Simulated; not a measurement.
# Band structure of PtSe₂

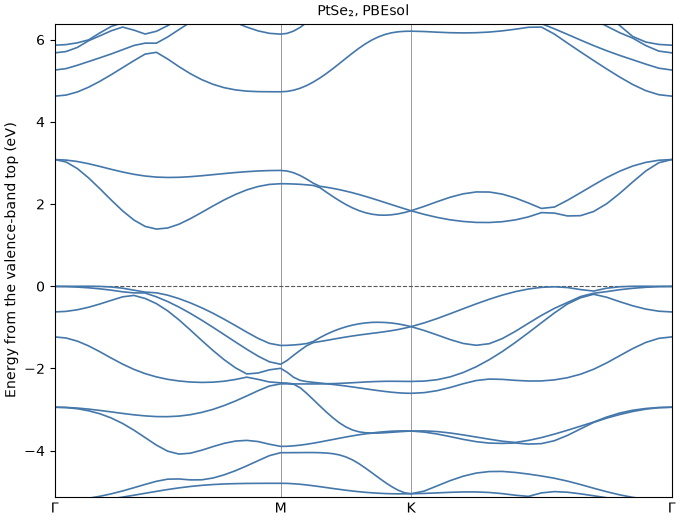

A single layer of PtSe₂ with a hexagonal cell, 2.6 Å from its lowest to its highest nuclei; a = 3.701 Å in the plane. The plot shows bands calculated with the PBEsol functional (a plane-wave cutoff of 600 eV and 8 × 8 × 1 k-points). Zero is the top of the valence band.

Along this path the valence-band top lies between Γ and M (about 15 % of the way from Γ) and the conduction-band bottom between Γ and M (about 45 % of the way from Γ). The gap between them is 1.39 eV and indirect; the smallest vertical gap is 1.55 eV, between Γ and M (about 45 % of the way from Γ). Another maximum, between Γ and K (about 45 % of the way from Γ), lies only 13 meV lower. Gaps from PBEsol tend to fall short of measured ones, often by a third or more. Spin–orbit coupling is left out.

| point | highest filled (eV) | lowest empty (eV) | difference (eV) |
| --- | --- | --- | --- |
| Γ | 0.00 | 3.08 | 3.09 |
| M | −1.44 | 2.49 | 3.93 |
| K | −0.98 | 1.84 | 2.82 |

The run (SCF, optical response and bands, PBEsol, PtSe2, 3 atoms, k-mesh 8×8×1, cutoff 600 eV, dense mesh 18×18×1) took 1.8 min on 4 threads of Intel Xeon at 2.50GHz (Skylake/Cascade Lake), shared host.
